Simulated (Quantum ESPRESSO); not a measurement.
# Bands by layer and vacuum level of monolayer Sc2CCl2, part 4 of 8

Wanted: the bands by layer, the work function or ionisation potential, and valence spectra of monolayer Sc2CCl2.

Quantum ESPRESSO 7.5; DFT, PBEsol, plane waves, ultrasoft GBRV pseudopotentials, scalar-relativistic.

So far, gap on the k-mesh (eV): step 2 (the crystal that the slab is cut from) 0.821.

### Step 6. Projected DOS and spectra

projwfc.x splits the states by atom and shell, which the spectra need, since each shell has its own cross section.

projwfc.in

```
&projwfc
  prefix = 'pes'
  outdir = './tmp'
  filpdos = 'pes'
  ngauss = 0
  degauss = 0.00882
  DeltaE = 0.05
  Emin = -29.72
  Emax = 12.28
/
```

On the command line:

```bash
> OMP_NUM_THREADS=1 mpirun -n 4 projwfc.x -in projwfc.in > projwfc.out
```

Output:

```text
[banner, memory and clock lines left out]
Program PROJWFC v.7.5 starts

          URL

     ./tmp/pes.save/

     IMPORTANT: XC functional enforced from input :
     Exchange-correlation= PBESOL
                           (   1   4  10   8   0   0   0)
     Any further DFT definition will be discarded
     Please, verify this is what you really want

     Check: negative core charge=   -0.000002

     negative rho (up, down):  3.084E-02 0.000E+00

     Gaussian broadening (read from input): ngauss,degauss=   0    0.008820

     Calling projwave ....
     one sub-group per band group will be used

     linear algebra parallelized on   4 procs

  Problem Sizes
  natomwfc =           38
  nx       =           19
  nbnd     =           28
  nkstot   =           19
  npwx     =         1501
  nkb      =           80

     Atomic states used for projection
     (read from pseudopotential files):

     state #   1: atom   1 (Cl ), wfc  1 (l=0 m= 1)
     state #   2: atom   1 (Cl ), wfc  2 (l=1 m= 1)
     state #   3: atom   1 (Cl ), wfc  2 (l=1 m= 2)
     state #   4: atom   1 (Cl ), wfc  2 (l=1 m= 3)
     state #   5: atom   2 (Sc ), wfc  1 (l=0 m= 1)
     state #   6: atom   2 (Sc ), wfc  2 (l=1 m= 1)
     state #   7: atom   2 (Sc ), wfc  2 (l=1 m= 2)
     state #   8: atom   2 (Sc ), wfc  2 (l=1 m= 3)
     state #   9: atom   2 (Sc ), wfc  3 (l=0 m= 1)
     state #  10: atom   2 (Sc ), wfc  4 (l=2 m= 1)
     state #  11: atom   2 (Sc ), wfc  4 (l=2 m= 2)
     state #  12: atom   2 (Sc ), wfc  4 (l=2 m= 3)
     state #  13: atom   2 (Sc ), wfc  4 (l=2 m= 4)
     state #  14: atom   2 (Sc ), wfc  4 (l=2 m= 5)
     state #  15: atom   2 (Sc ), wfc  5 (l=1 m= 1)
     state #  16: atom   2 (Sc ), wfc  5 (l=1 m= 2)
     state #  17: atom   2 (Sc ), wfc  5 (l=1 m= 3)
     state #  18: atom   3 (C  ), wfc  1 (l=0 m= 1)
     state #  19: atom   3 (C  ), wfc  2 (l=1 m= 1)
     state #  20: atom   3 (C  ), wfc  2 (l=1 m= 2)
     state #  21: atom   3 (C  ), wfc  2 (l=1 m= 3)
     state #  22: atom   4 (Sc ), wfc  1 (l=0 m= 1)
     state #  23: atom   4 (Sc ), wfc  2 (l=1 m= 1)
     state #  24: atom   4 (Sc ), wfc  2 (l=1 m= 2)
     state #  25: atom   4 (Sc ), wfc  2 (l=1 m= 3)
     state #  26: atom   4 (Sc ), wfc  3 (l=0 m= 1)
     state #  27: atom   4 (Sc ), wfc  4 (l=2 m= 1)
     state #  28: atom   4 (Sc ), wfc  4 (l=2 m= 2)
     state #  29: atom   4 (Sc ), wfc  4 (l=2 m= 3)
     state #  30: atom   4 (Sc ), wfc  4 (l=2 m= 4)
     state #  31: atom   4 (Sc ), wfc  4 (l=2 m= 5)
     state #  32: atom   4 (Sc ), wfc  5 (l=1 m= 1)
     state #  33: atom   4 (Sc ), wfc  5 (l=1 m= 2)
     state #  34: atom   4 (Sc ), wfc  5 (l=1 m= 3)
     state #  35: atom   5 (Cl ), wfc  1 (l=0 m= 1)
     state #  36: atom   5 (Cl ), wfc  2 (l=1 m= 1)
     state #  37: atom   5 (Cl ), wfc  2 (l=1 m= 2)
     state #  38: atom   5 (Cl ), wfc  2 (l=1 m= 3)

 k =   0.0000000000  0.0000000000  0.0000000000
==== e(   1) =   -48.09201 eV ====
     psi = 0.466*[#   5]+0.466*[#  22]+0.017*[#   9]+0.017*[#  26]+0.015*[#  15]
          +0.015*[#  32]
    |psi|^2 = 1.000
==== e(   2) =   -48.03607 eV ====
     psi = 0.455*[#   5]+0.455*[#  22]+0.027*[#  15]+0.027*[#  32]+0.016*[#  19]
          +0.004*[#   9]+0.004*[#  26]+0.003*[#  10]+0.003*[#  27]+0.002*[#   2]
          +0.002*[#  36]
    |psi|^2 = 1.000
==== e(   3) =   -27.04278 eV ====
     psi = 0.484*[#   6]+0.484*[#  23]+0.009*[#  15]+0.009*[#  32]+0.006*[#  18]
          +0.002*[#   1]+0.002*[#  35]+0.002*[#   2]+0.002*[#  36]
    |psi|^2 = 1.000
==== e(   4) =   -26.73019 eV ====
     psi = 0.490*[#   6]+0.490*[#  23]+0.006*[#   9]+0.006*[#  26]+0.002*[#   1]
          +0.002*[#  35]+0.001*[#   2]+0.001*[#  36]
    |psi|^2 = 1.000
==== e(   5) =   -26.71494 eV ====
     psi = 0.247*[#   7]+0.247*[#   8]+0.247*[#  24]+0.247*[#  25]+0.003*[#  16]
          +0.003*[#  17]+0.003*[#  33]+0.003*[#  34]
    |psi|^2 = 1.000
==== e(   6) =   -26.71494 eV ====
     psi = 0.247*[#   7]+0.247*[#   8]+0.247*[#  24]+0.247*[#  25]+0.003*[#  16]
          +0.003*[#  17]+0.003*[#  33]+0.003*[#  34]
    |psi|^2 = 1.000
==== e(   7) =   -26.66745 eV ====
     psi = 0.244*[#   7]+0.244*[#   8]+0.244*[#  24]+0.244*[#  25]+0.004*[#  16]
          +0.004*[#  17]+0.004*[#  33]+0.004*[#  34]+0.002*[#  20]+0.002*[#  21]

    |psi|^2 = 1.000
==== e(   8) =   -26.66745 eV ====
     psi = 0.244*[#   7]+0.244*[#   8]+0.244*[#  24]+0.244*[#  25]+0.004*[#  16]
          +0.004*[#  17]+0.004*[#  33]+0.004*[#  34]+0.002*[#  20]+0.002*[#  21]

    |psi|^2 = 1.000
==== e(   9) =   -15.71346 eV ====
     psi = 0.354*[#   1]+0.354*[#  35]+0.100*[#   9]+0.100*[#  26]+0.038*[#  15]
          +0.038*[#  32]+0.003*[#   6]+0.003*[#  23]+0.002*[#   5]+0.002*[#  22]
          +0.002*[#  18]+0.001*[#   2]+0.001*[#  36]
    |psi|^2 = 1.000
==== e(  10) =   -15.67528 eV ====
     psi = 0.334*[#   1]+0.334*[#  35]+0.118*[#  15]+0.118*[#  32]+0.038*[#   9]
          +0.038*[#  26]+0.005*[#   6]+0.005*[#  23]+0.004*[#   5]+0.004*[#  22]

    |psi|^2 = 1.000
==== e(  11) =    -8.93864 eV ====
     psi = 0.412*[#  18]+0.126*[#   9]+0.126*[#  26]+0.116*[#  15]+0.116*[#  32]
          +0.021*[#   5]+0.021*[#  22]+0.010*[#   1]+0.010*[#  35]+0.009*[#   6]
          +0.009*[#  23]+0.007*[#   2]+0.007*[#  36]+0.004*[#  10]+0.004*[#  27]

    |psi|^2 = 0.999
==== e(  12) =    -4.83443 eV ====
     psi = 0.317*[#   2]+0.317*[#  36]+0.104*[#  19]+0.077*[#  10]+0.077*[#  27]
          +0.034*[#   9]+0.034*[#  26]+0.011*[#   1]+0.011*[#  35]+0.007*[#   5]
          +0.007*[#  22]
    |psi|^2 = 0.997
==== e(  13) =    -3.87071 eV ====
     psi = 0.438*[#   2]+0.438*[#  36]+0.078*[#  18]+0.014*[#  10]+0.014*[#  27]
          +0.002*[#   6]+0.002*[#  23]+0.001*[#   1]+0.001*[#  35]+0.001*[#   5]
          +0.001*[#   9]+0.001*[#  22]+0.001*[#  26]
    |psi|^2 = 0.995
==== e(  14) =    -2.56467 eV ====
     psi = 0.188*[#   3]+0.188*[#   4]+0.188*[#  37]+0.188*[#  38]+0.033*[#  13]
          +0.033*[#  14]+0.033*[#  30]+0.033*[#  31]+0.026*[#  20]+0.026*[#  21]
          +0.014*[#  11]+0.014*[#  12]+0.014*[#  28]+0.014*[#  29]
    |psi|^2 = 0.997
==== e(  15) =    -2.56467 eV ====
     psi = 0.188*[#   3]+0.188*[#   4]+0.188*[#  37]+0.188*[#  38]+0.033*[#  13]
          +0.033*[#  14]+0.033*[#  30]+0.033*[#  31]+0.026*[#  20]+0.026*[#  21]
          +0.014*[#  11]+0.014*[#  12]+0.014*[#  28]+0.014*[#  29]
    |psi|^2 = 0.997
==== e(  16) =    -2.36080 eV ====
     psi = 0.222*[#   3]+0.222*[#   4]+0.222*[#  37]+0.222*[#  38]+0.017*[#  13]
          +0.017*[#  14]+0.017*[#  30]+0.017*[#  31]+0.009*[#  11]+0.009*[#  12]
          +0.009*[#  28]+0.009*[#  29]
    |psi|^2 = 0.996
[...]
+0.025*[#  37]+0.025*[#  38]
[...]
+0.025*[#  37]+0.025*[#  38]
[...]
+0.004*[#  16]+0.004*[#  17]+0.004*[#  33]+0.004*[#  34]
[...]
+0.004*[#  16]+0.004*[#  17]+0.004*[#  33]+0.004*[#  34]
[...]
+0.039*[#   9]+0.039*[#  26]+0.035*[#  15]+0.035*[#  32]
[...]
k =   0.0000000000  0.0962250450  0.0000000000
[...]
+0.001*[#   8]+0.001*[#  24]+0.001*[#  25]
[...]
+0.003*[#  17]+0.003*[#  33]+0.003*[#  34]
[...]
+0.002*[#   9]+0.002*[#  26]+0.002*[#  19]
[...]
+0.002*[#   9]+0.002*[#  26]+0.001*[#  20]+0.001*[#  21]
[...]
+0.003*[#  16]+0.003*[#  17]+0.003*[#  33]+0.003*[#  34]
[...]
+0.002*[#  12]+0.002*[#  28]+0.002*[#  29]
[...]
+0.001*[#  35]+0.001*[#   9]+0.001*[#  22]+0.001*[#  26]
[...]
+0.002*[#  35]+0.002*[#   9]+0.002*[#  26]+0.001*[#  19]
[...]
+0.004*[#  35]
[...]
+0.001*[#  17]+0.001*[#  33]+0.001*[#  34]
[...]
+0.001*[#  34]
[...]
+0.001*[#  34]
[...]
+0.001*[#  33]+0.001*[#  34]
[...]
+0.003*[#  17]+0.003*[#  33]+0.003*[#  34]
[...]
+0.001*[#   9]+0.001*[#  26]+0.001*[#   2]+0.001*[#  36]
[...]
+0.004*[#  37]+0.004*[#  38]+0.002*[#  20]+0.002*[#  21]
[...]
+0.001*[#  16]+0.001*[#  17]+0.001*[#  33]+0.001*[#  34]
[...]
+0.003*[#  35]+0.001*[#   9]+0.001*[#  26]
[...]
+0.002*[#  32]+0.002*[#  18]+0.001*[#   9]+0.001*[#  26]
[...]
+0.026*[#  37]+0.026*[#  38]
[...]
+0.003*[#  16]+0.003*[#  17]+0.003*[#  33]+0.003*[#  34]
[...]
+0.006*[#  28]+0.006*[#  29]+0.001*[#   5]+0.001*[#  22]
[...]
k =   0.0000000000  0.1924500900  0.0000000000
[...]
+0.001*[#  35]
[...]
+0.001*[#  36]
[...]
+0.036*[#  23]+0.005*[#   9]+0.005*[#  26]
[...]
+0.001*[#  25]
[...]
+0.001*[#  34]
[...]
+0.001*[#   5]+0.001*[#  22]
[...]
+0.002*[#  34]
[...]
+0.003*[#   5]+0.003*[#  22]
[...]
+0.001*[#  32]
[...]
+0.003*[#   1]+0.003*[#  35]
[...]
+0.002*[#  36]
[...]
+0.025*[#  37]+0.025*[#  38]
[...]
k =   0.0000000000  0.2886751350  0.0000000000
[...]
+0.001*[#  35]+0.001*[#  36]
[...]
+0.001*[#  30]+0.001*[#  31]
[...]
+0.001*[#  30]+0.001*[#  31]
[...]
+0.001*[#  21]
[...]
+0.003*[#  38]+0.002*[#  18]
[...]
+0.001*[#  34]
[...]
k =   0.0000000000  0.3849001800  0.0000000000
[...]
k =   0.0000000000  0.4811252250  0.0000000000
[...]
k =   0.0000000000 -0.5773502700  0.0000000000
[...]
k =   0.0833333333  0.1443375675  0.0000000000
[...]
k =   0.0833333333  0.2405626125  0.0000000000
[...]
+0.004*[#  35]
[...]
k =   0.0833333333  0.3367876575  0.0000000000
[...]
+0.004*[#  34]
[...]
+0.002*[#  33]+0.00
[... cut ...]
(  14) =    -3.98294 eV ====
[...]
+0.001*[#  25]
[...]
+0.001*[#  32]+0.001*[#  10]+0.001*[#  27]+0.001*[#  36]
[...]
+0.001*[#  25]
[...]
+0.002*[#  25]+0.001*[#  15]+0.001*[#  32]
[...]
+0.009*[#   4]+0.009*[#  37]+0.009*[#  38]+0.005*[#  19]
[...]
+0.002*[#  19]+0.002*[#  32]+0.001*[#  18]
[...]
+0.003*[#  35]
[...]
+0.004*[#  15]+0.004*[#  32]+0.003*[#   9]+0.003*[#  26]
[...]
+0.001*[#  16]+0.001*[#  17]+0.001*[#  33]+0.001*[#  34]
[...]
+0.001*[#  26]
[...]
k =   0.0833333333  0.5292377475  0.0000000000
[...]
+0.001*[#  17]+0.001*[#  33]+0.001*[#  34]
[...]
+0.002*[#  32]+0.001*[#   1]+0.001*[#  35]
[...]
+0.001*[#  24]+0.001*[#  25]+0.001*[#  18]
[...]
+0.001*[#  37]+0.001*[#  38]
[...]
+0.002*[#   5]+0.002*[#  22]+0.001*[#  18]
[...]
+0.002*[#  24]+0.002*[#  25]
[...]
+0.001*[#  24]+0.001*[#  25]+0.001*[#   9]+0.001*[#  26]
[...]
+0.002*[#  10]+0.002*[#  27]
[...]
+0.001*[#   9]+0.001*[#  20]+0.001*[#  21]+0.001*[#  26]
[...]
+0.002*[#  24]+0.002*[#  25]+0.002*[#  32]
[...]
+0.010*[#   4]+0.010*[#  37]+0.010*[#  38]
[...]
+0.002*[#  33]+0.002*[#  34]
[...]
psi = 0.143*[#  13]+0.143*[#  14]+0.143*[#  30]+0.143*[#  31]+0.056*[#  11]
[...]
+0.002*[#   9]+0.002*[#  26]+0.002*[#  15]+0.002*[#  32]
    |psi|^2 = 0.976
==== e(  24) =     4.45070 eV ====
     psi = 0.166*[#  13]+0.166*[#  14]+0.166*[#  30]+0.166*[#  31]+0.052*[#  10]
[...]
+0.001*[#   9]+0.001*[#  26]
    |psi|^2 = 0.987
==== e(  25) =     4.71621 eV ====
     psi = 0.182*[#  10]+0.182*[#  27]+0.069*[#  13]+0.069*[#  14]+0.069*[#  30]
[...]
+0.003*[#  33]+0.003*[#  34]
    |psi|^2 = 0.975
==== e(  26) =     4.76965 eV ====
     psi = 0.122*[#  10]+0.122*[#  27]+0.102*[#  13]+0.102*[#  14]+0.102*[#  30]
[...]
+0.003*[#  33]+0.003*[#  34]+0.001*[#  15]+0.001*[#  32]
    |psi|^2 = 0.979
==== e(  27) =     4.96374 eV ====
     psi = 0.152*[#  11]+0.152*[#  12]+0.152*[#  28]+0.152*[#  29]+0.047*[#  13]
[...]
+0.010*[#  38]+0.006*[#   9]+0.006*[#  26]+0.006*[#  19]+0.001*[#   1]
          +0.001*[#  35]
    |psi|^2 = 0.980
==== e(  28) =     5.67177 eV ====
     psi = 0.068*[#  11]+0.068*[#  12]+0.068*[#  28]+0.068*[#  29]+0.065*[#  13]
          +0.065*[#  14]+0.065*[#  30]+0.065*[#  31]+0.036*[#   2]+0.036*[#  36]
          +0.030*[#   1]+0.031*[#  16]+0.031*[#  17]+0.031*[#  33]+0.031*[#  34]
          +0.030*[#  35]+0.025*[#  18]+0.015*[#   9]+0.015*[#  26]+0.014*[#  15]
          +0.014*[#  32]+0.013*[#  19]+0.012*[#  20]+0.012*[#  21]+0.009*[#  10]
          +0.009*[#  27]+0.003*[#   3]+0.003*[#   4]+0.003*[#  37]+0.003*[#  38]
          +0.001*[#   5]+0.001*[#  22]
    |psi|^2 = 0.940

 k =   0.1666666667  0.2886751350  0.0000000000
==== e(   1) =   -48.06344 eV ====
     psi = 0.439*[#   5]+0.439*[#  22]+0.024*[#  16]+0.024*[#  17]+0.024*[#  33]
          +0.024*[#  34]+0.005*[#  15]+0.005*[#  32]+0.004*[#  20]+0.004*[#  21]
          +0.002*[#   9]+0.002*[#  26]
    |psi|^2 = 1.000
==== e(   2) =   -48.02616 eV ====
     psi = 0.464*[#   5]+0.464*[#  22]+0.010*[#   9]+0.010*[#  26]+0.010*[#  15]
          +0.010*[#  32]+0.007*[#  19]+0.004*[#  16]+0.004*[#  17]+0.004*[#  33]
          +0.004*[#  34]
    |psi|^2 = 1.000
==== e(   3) =   -26.98833 eV ====
     psi = 0.373*[#   6]+0.373*[#  23]+0.057*[#
```

It took 2 s on 4 MPI ranks of Intel Xeon Platinum 8259CL at 2.50GHz (Skylake/Cascade Lake), shared host; 7.2 s of CPU time.

Numbers from this step:

* zero of energy: valence-band maximum
* gap from the DOS mesh: 0.758 eV
* share of occupied states in no projected shell: 0.0019 of the occupied states in the window

The DOS has structure finer than the step of the table below, so its rows give means over 2.5 eV, whole bins alone (the curve runs from -28.8 to 3.80 eV). Peaks (eV: height): total -26.70: 30.6, -15.00: 8.86, -3.70: 8.54, -0.80: 7.86; Cl 3p -4.70: 3.68, -3.70: 6.87, -2.90: 4.38, -0.90: 0.908; Sc 3d -0.80: 2.62, 1.90: 1.74, 2.60: 2.09, 3.40: 1.89; C 2p -1.70: 1.5, -0.80: 3.92; Sc 4p -15.00: 0.857, -7.90: 0.688, -3.80: 0.370, -0.80: 0.452.

The DOS by E, zero at the valence-band maximum; means over each step; 7 of 9 lines; values in states/eV/cell:

```csv
E (eV),total,Cl 3p,Sc 3d,C 2p,Sc 4p,C 2s,Sc 4s
-27.5,4.80,0.0147,0.00883,0.0260,0.0394,0.00642,0.00891
-25.0,4.6e-4,0,0,0,5.8e-6,0,5.1e-7
-22.5,0,0,0,0,0,0,0
-20.0,0,0,0,0,0,0,0
-17.5,0,0,0,0,0,0,0
-15.0,1.60,0.00229,0.0584,1.9e-4,0.201,4.4e-4,0.0530
-12.5,0,0,0,0,0,0,0
-10.0,0.0391,5.1e-4,9.3e-4,3.4e-5,0.0106,0.0164,0.00982
-7.5,0.761,0.00488,0.116,9.2e-4,0.178,0.394,0.0620
-5.0,2.35,1.83,0.218,0.0585,0.114,0.0181,0.0728
-2.5,3.08,2.16,0.375,0.320,0.132,0.0119,0.0463
0.0,1.94,0.165,0.757,0.895,0.0915,0.00160,0.0194
2.5,1.52,0.0944,1.31,0.0597,0.0175,5.9e-4,0.00314
```

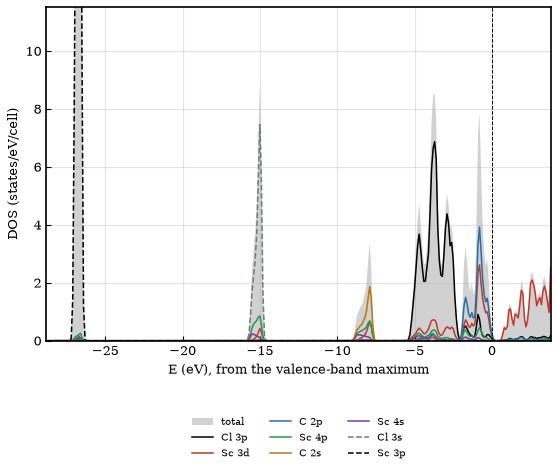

DOS, plotted against E. The peaks of deep states run off the scale.

Simulated valence spectra by photon energy, shown to 13 eV, since a deeper line would dwarf them at some energies; the 100 % can be that line's tail at the edge; this run's widths, added to any smearing of the DOS itself: Gaussian 0.45 eV, Lorentzian 0.1 eV plus 0.08 an eV of depth. The intensity by binding energy, zero at the valence-band maximum; values in % of the maximum within 13 eV:

```csv
binding energy (eV),21.2 eV,100 eV,1486.7 eV,5950 eV
0,23.7,21.3,5.74,4.91
2,31.8,28.8,18.6,17.6
4,89.3,89.5,88.6,88.7
6,5.37,6.21,6.60,7.67
8,8.59,19.4,14.3,20.1
10,0.871,2.33,4.03,7.42
12,-,2.15,6.21,14.0
```

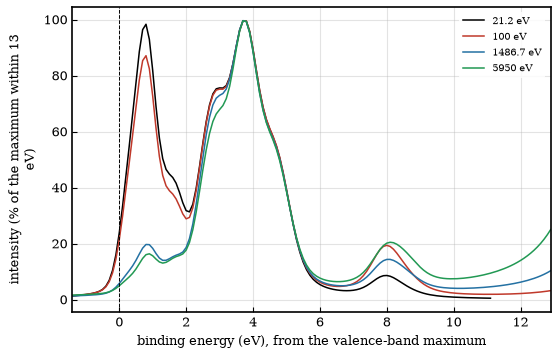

Intensity against binding energy.

Maxima picked by a test of local sharpness, so broad peaks and shoulders can be missing; peaks within 0.45 eV of a curve's cut are left out. Valence peaks, by row:

```csv
photon energy (eV),binding energy (eV),height (% of the maximum within 13 eV),main shell,its share (%)
21.2,7.975,8.619,Sc 3d,59.56
21.2,3.725,100,Cl 3p,84.66
21.2,0.7754,98.74,C 2p,47.57
100,26.73,82.17,Sc 3p,98.94
100,15.08,24.67,Cl 3s,84.64
100,7.975,19.36,C 2s,52.71
100,3.725,100,Cl 3p,78.6
100,0.7754,87.44,Sc 3d,67.11
1487,26.73,260.2,Sc 3p,99.6
1487,15.08,88.72,Cl 3s,95.56
1487,8.075,14.39,C 2s,63
1487,3.725,100,Cl 3p,90.04
1487,0.8254,19.83,Cl 3p,54.74
5950,26.73,298.7,Sc 3p,99.28
5950,15.08,239.7,Cl 3s,97.76
5950,8.125,20.48,C 2s,54.42
5950,3.725,100,Cl 3p,79.19
5950,0.8754,16.4,Cl 3p,59.11
```

The intensity has structure finer than the step of the table below, so its rows give means over 2.5 eV, whole bins alone (the curve runs from -28.8 to 1.40 eV). Peaks (eV: height): Cl K-beta -3.70: 100.0; Cl K-beta, E along x -2.90: 96.4; Cl K-beta, E along y -2.90: 96.4; Cl K-beta, E along z -3.80: 156; Cl L2,3 -15.10: 99.9.

Shapes are the site's partial DOS without matrix elements, which overweights lines from ligand s bands. Intensity against emission energy less the core level's binding energy, zero at the valence-band maximum; means over each step; 7 of 10 lines; values in % of the unpolarised maximum:

```csv
emission energy less the core level's binding energy (eV),Cl K-beta,"Cl K-beta, E along x","Cl K-beta, E along y","Cl K-beta, E along z","Cl L2,3",Sc L-alpha,C K
-27.5,0.269,0.260,0.260,0.289,0.506,0.303,0.490
-25.0,0.218,0.215,0.215,0.225,0.593,0.199,0.262
-22.5,0.161,0.159,0.159,0.165,0.906,0.108,0.0587
-20.0,0.190,0.188,0.188,0.195,2.10,0.156,0.0307
-17.5,0.264,0.258,0.258,0.277,10.5,0.511,0.0259
-15.0,0.417,0.398,0.398,0.457,62.3,2.69,0.0320
-12.5,0.637,0.630,0.630,0.650,8.31,0.645,0.0366
-10.0,1.31,1.30,1.30,1.33,2.01,1.39,0.0656
-7.5,4.25,4.41,4.41,3.94,1.12,6.41,0.164
-5.0,49.0,45.9,45.9,55.2,2.25,13.6,2.18
-2.5,58.0,61.0,61.0,52.2,1.77,25.7,13.2
0.0,8.27,7.61,7.61,9.59,0.372,37.1,33.7
```

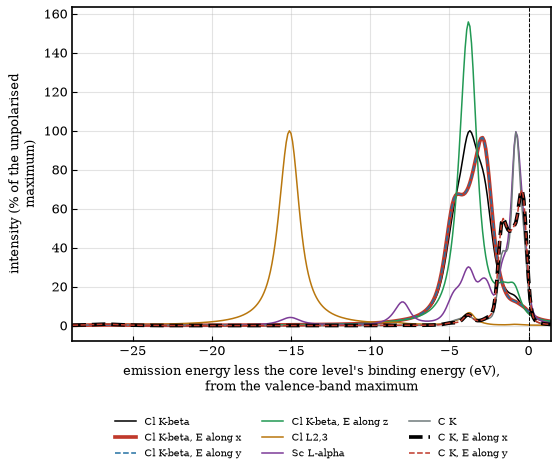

Intensity against emission energy less the core level's binding energy.

(Continued in part 5 of 8.)

[Logs are printed without paths, hosts, clocks, repeated set-up lines and the standing remarks that a program may print on its own settings, such as how far it seeks lower states.]

[Hosts, paths, dates, database ids (printed as entryN), source tags and the programs' standing remarks are cut or masked in the printed files.]

[Maps of the electrostatic potential energy from the unnamed code leave out the sawtooth potential of an applied field or a dipole correction, so their vacuum need not be flat; work functions include it.]
